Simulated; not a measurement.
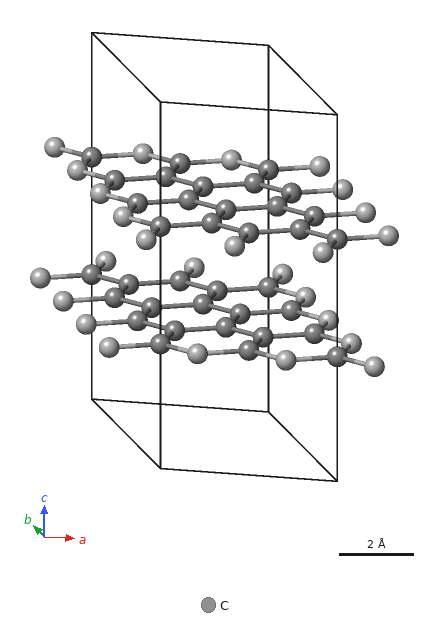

Figure 1. The structure (ball-and-stick view of the 2 × 3 repeat of the cell, with the vacuum cut short, seen slightly off an axis; neighbours outside the cell are drawn fainter). An atom can appear more than once, as a periodic image. Near neighbours in the periodic cell (some may lie outside the picture): C has 3 C at 1.44 Å.

Single-point calculation, with input and output: C

- system: C (P-3m1, 4 atoms in the cell)
- method: DFT PBE+D3(BJ), scalar-relativistic, plane waves, PAW, PAW set soft_1, no spin polarisation

The structure derives from a Materials Project entry.

## Input
```yaml
crystal:
  lattice:
    - [2.49, 0.0, 0.0]
    - [-1.245, 2.1564032554, 0.0]
    - [0.0, 0.0, 23.4075]
  atoms:
    - { symbol: C, position: [0.0, 0.0, 0.5705184907] }
    - { symbol: C, position: [0.0, 0.0, 0.4294815093] }
    - { symbol: C, position: [0.3333333333, 0.6666666667, 0.4294635552] }
    - { symbol: C, position: [0.6666666667, 0.3333333333, 0.5705364448] }
basis:
  ecutwfc: 520.0
kpoints:
  mp_grid: { grid: [18, 18, 2] }
hamiltonian:
  xc: pbe
  pseudopotentials: { kind: paw, paw: { folder: soft_1 } }
  dispersion: d3bj
scf:
  occupations: { method: gaussian, width: 0.15 }
output:
  forces: true
  stress: true
  eigenvalues: true
  write_density: true
  write_potential: true
  elf: true
  volumetric_format: npy
```

Hardware: 2 threads of Arm Neoverse N1, 98 GiB of memory available, shared host.

Run as:
```bash
dft run input.yaml --threads 2 --pin off --max-ram 4096MiB --backend cpu --events-out ev --progress --plain --runs-dir out
```

## Log
```
Engine: dft, aarch64-unknown-linux-gnu
Pseudopotentials: kind: paw
Pseudopotential: C, paw, valence charge 4, recommended cutoff 420 eV (normal), [file]
Functional definition: PBE
  parameter kappa = 0.804
  parameter beta = 0.06672455060314922
  exchange = pbe_x(kappa = kappa, mu = beta*pi^2/3)
  correlation = pbe_c(beta = beta)
Crystal: 4 atoms, lattice volume = 125.685 Å³
Basis set: ecut = 520 eV, 3399 PW (Γ), exchange–correlation on 40×40×360 points (8 copies of the dense FFT grid, shifted against one another)
Bands: 12, of which v1, the nominal top of the filled ones, is band 8 counted from 1 (7 counted from 0)
Symmetry: 12 space group operations
Space group: P-3m1 (ITA 164), of the structure as read, at distance tolerance 5.0e-5 Å
k-points: 74 of 648
Non-local potential: C, projectors of the file, l = 0: 2, l = 1: 2, l = 2: 1
PAW form: soft (Blöchl's): semilocal exchange-correlation on the pseudo side does not see the compensation charge
PAW one-centre angular grid: C, 110 points (default); XC on 64 Gauss nodes
Initial density: superposition of atomic densities (neutral atoms: chi_scale 0, normalization atom)
Initial wavefunctions: pseudopotential atomic-orbital guess
Functional: x = pbe(κ = 0.804, μ = 0.2195149727645171), c = pbe(β = 0.06672455060314922)
SCF iter   1: F=—  HF=-1006.222894 eV  |F-HF|=—  |Δ(HF+E_count)|=         —  Δρ=6.52e-2  dr2=4.73e0  ethr=3.10e-3  ⟨swp⟩=6.9  Hψ=6376  notcnv=0
preconditioner: auto → LDOS  [metal: Δε(μ)=0.306 eV  Ē_g=15.983 eV  σ=0.150 eV  W_gap=0.50  n_scr=14 (ndim 8)  ℏωp=13.2 eV  f_vac=0.676  D(μ)=0.09/eV (n_scr^D=2)  β→1.0]
SCF iter   2: F=—  HF=-1004.607986 eV  |F-HF|=—  |Δ(HF+E_count)|=    1.61e0  Δρ=2.48e-2  dr2=9.11e-1  ethr=3.10e-3  ⟨swp⟩=4.3  Hψ=3220  notcnv=0
SCF iter   3: F=—  HF=-1004.211011 eV  |F-HF|=—  |Δ(HF+E_count)|=   3.97e-1  Δρ=4.32e-3  dr2=4.19e-2  ethr=3.10e-3  ⟨swp⟩=3.2  Hψ=2564  notcnv=0
SCF iter   4: F=—  HF=-1004.200794 eV  |F-HF|=—  |Δ(HF+E_count)|=   1.02e-2  Δρ=2.19e-3  dr2=9.28e-3  ethr=2.62e-4  ⟨swp⟩=2.3  Hψ=2132  notcnv=0
SCF iter   5: F=—  HF=-1004.198525 eV  |F-HF|=—  |Δ(HF+E_count)|=   2.27e-3  Δρ=6.50e-4  dr2=8.35e-4  ethr=5.80e-5  ⟨swp⟩=2.4  Hψ=1293  notcnv=0
SCF iter   6: F=—  HF=-1004.198334 eV  |F-HF|=—  |Δ(HF+E_count)|=   1.91e-4  Δρ=1.32e-4  dr2=1.96e-5  ethr=5.22e-6  ⟨swp⟩=2.1  Hψ=1282  notcnv=0
SCF iter   7: F=—  HF=-1004.198333 eV  |F-HF|=—  |Δ(HF+E_count)|=   1.00e-6  Δρ=2.38e-5  dr2=4.83e-7  ethr=1.23e-7  ⟨swp⟩=2.3  Hψ=1461  notcnv=0
iter 8 met the thresholds in force, and the SCF goes on: an eigenvalue changes by 19.09 meV, over its tolerance of 10.00 meV (output.eigenvalues, Limitations)
SCF iter   8: F=-1004.198333 eV  HF=-1004.198333 eV  |F-HF|=3.32e-8  |Δ(HF+E_count)|=   2.12e-7  Δρ=3.87e-6  dr2=1.16e-8  ethr=6.25e-10  ⟨swp⟩=15.1  Hψ=9109  notcnv=0
SCF iter   9: F=-1004.198333 eV  HF=-1004.198333 eV  |F-HF|=1.01e-9  |Δ(HF+E_count)|=   3.64e-8  Δρ=4.08e-7  dr2=2.86e-10  ethr=7.23e-11  ⟨swp⟩=8.4  Hψ=6304  notcnv=0
SCF 1 converged in 9 iterations: F = -1004.198333 eV  dr2 = 2.86e-10
  greatest PAW one-centre occupation: 0.668 electrons in one spin orbital (limit 2), on the C atom at site 1 (counted from 0), in its partial waves of l = 0
```

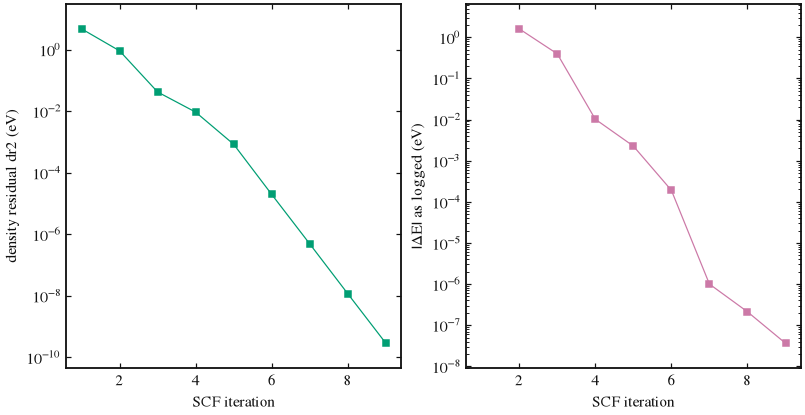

Figure 2. Convergence of the self-consistent field: density residual dr2 and size of the energy change against the SCF iteration. The residual falls at every step.

```
SCF converged after 9 iterations
an eigenvalue changed by more than its tolerance at an iteration that met the thresholds in force, so the SCF went on 1 time: the last check found none over its tolerance
Free energy (F): -1004.198333 eV
Harris-Foulkes:  -1004.198333 eV  (|F-HF|=1.01e-9)
Internal energy: -1004.197286 eV  (E = F + TS)
E sigma→0 (E₀):  -1004.197810 eV
Entropy (-TS):   -0.001047 eV (-0.262 meV/atom)
Fermi energy:    -1.172181 eV
--- Per-component energies (eV) ---
  E_band       = -163.092176
  E_kinetic    = 350.528680
  E_local      = -9956.767510  (includes V_loc(G=0)·N_el)
  E_nonlocal   = 93.268901
  E_hartree    = 4805.492139
  E_xc         = -186.913647
  E_vxc        = -230.113507  (∫ρ·V_xc dr)
  E_paw        = -400.078015  (= ΣΔE_a)
  E_vpaw       = -30.993275  (= ΣTr[D̂ρ^β])
  E_aug_tail   = 0.000003  (compensation charges beyond the density's cutoff)
  E_ewald      = 4290.753514
  E_disp       = -0.481352  (pairwise vdW)
  E_smearing   = -0.001047  (= −TS)
  E_closure    = -0.000000  (closes the sum)
  Σ components = -1004.198333   (vs F -1004.198333, Δ=0.00e0)
--- Forces (eV/Å), atoms counted from 1 ---
  atom   1  C      0.00000000    -0.00000000     0.01547555
  atom   2  C     -0.00000000     0.00000000    -0.01547555
  atom   3  C      0.00000000    -0.00000000    -0.02348095
  atom   4  C      0.00000000     0.00000000     0.02348095
  max |Σ_I F_I| component: 7.40e-17 eV/Å
--- Stress (GPa, compression-positive) ---
       -3.540179      -0.000000       0.000000
        0.000000      -3.540179      -0.000000
       -0.000000      -0.000000       0.162441
  P = ⅓ Tr σ = -2.3060 GPa (-23.060 kbar)
--- Band table (eV; the first three rows and the last of 74) ---
  k-point 0: bands = ["-20.5347", "-20.3618", "-9.1017", "-8.0388", "-4.2090", "-4.2090", "-4.1976", "-4.1976", "2.3759", "2.7272", "3.3894", "4.1075"]
  k-point 1: bands = ["-20.5347", "-20.3618", "-9.1017", "-8.0388", "-4.2090", "-4.2090", "-4.1976", "-4.1976", "2.3793", "2.7123", "3.4678", "3.9007"]
  k-point 2: bands = ["-20.4626", "-20.2906", "-9.0151", "-7.9552", "-4.5063", "-4.4904", "-4.3624", "-4.3478", "2.4722", "2.8247", "3.4887", "4.2061"]
  k-point 73: bands = ["-13.7302", "-13.6712", "-13.6712", "-13.6186", "-11.5089", "-11.5089", "-1.5353", "-1.1722", "-1.1722", "-0.7860", "9.3785", "9.3785"]
```

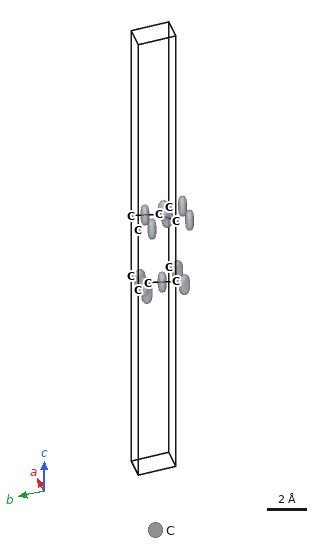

Figure 3. Isosurface of the ELF at 0.85 (grey), seen at an oblique angle. Only the valence region is drawn (cores and ρ < 0.01 e/Å³ removed). Sticks mark near contacts. The outline is the cell set on symmetry axes. The ELF exceeds this value in six regions between bonded C–C atoms (shared pairs), counted in one cell of 4 atoms. Along the contacts the grid gives the following. In a PAW calculation such maps are meaningful between the atoms, not at the nuclei.

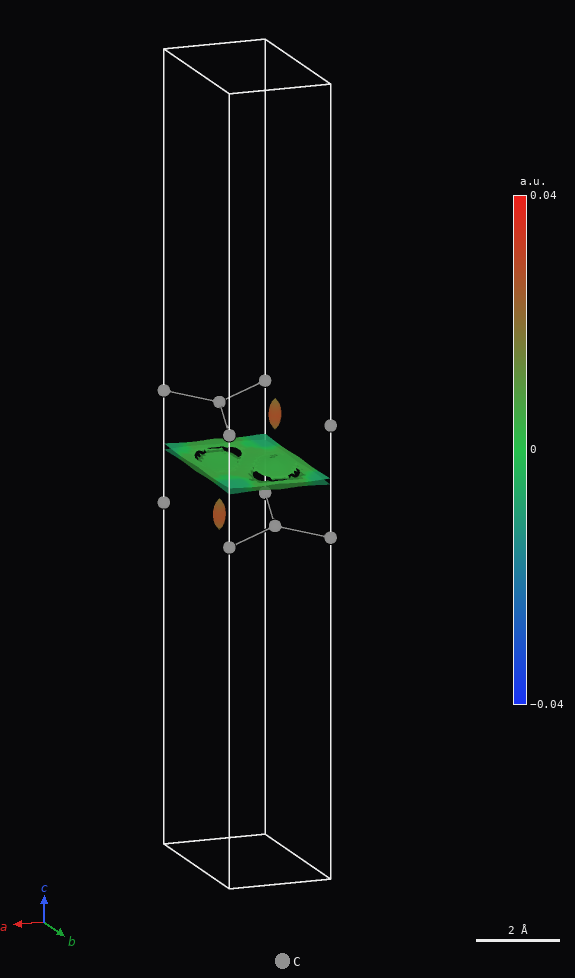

Figure 4. Non-covalent interaction (NCI) plot: the surface where the reduced density gradient is 0.4, for densities under 0.05 a.u., coloured by sign(λ₂)ρ; seen at an oblique angle. The outline is the cell set on symmetry axes. Sheets between layers or molecules: weak, van der Waals-like contact (green) Between C on one side and C on the other: a weak, van der Waals-like contact (green) (×2)

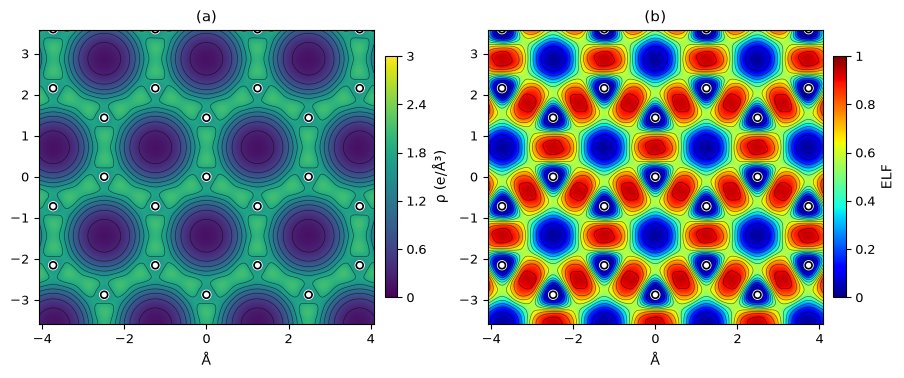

Figure 5. (a) valence charge density (pseudo); (b) electron localisation function on the (001) plane of the conventional cell. Circles mark the nuclei in the plane (C). Atoms in the plane: C. C–C (1.44 Å): ρ at the midpoint is about 2 e/Å³, a local maximum along the line; the ELF peaks at about 0.95 between the atoms, as expected for localised, shared-pair bonding. Away from the nuclei the density in this plane falls to 0.14 e/Å³ at its lowest.

## Results in brief

| quantity | value |
| --- | --- |
| outcome | converged |
| space group (tolerance 0.01 Å) | P-3m1 (164) |
| electrons treated | 16 |
| free energy | −1004.1983 eV |
| Fermi energy | −1.172 eV |
| gap on the k-point mesh | none (metallic) |
| pressure | −2.31 GPa |
| largest force (length of the vector) | 0.023 eV/Å |
| wall time | 17 s (CPU time 33 s) |
| peak memory | 0.46 GiB |
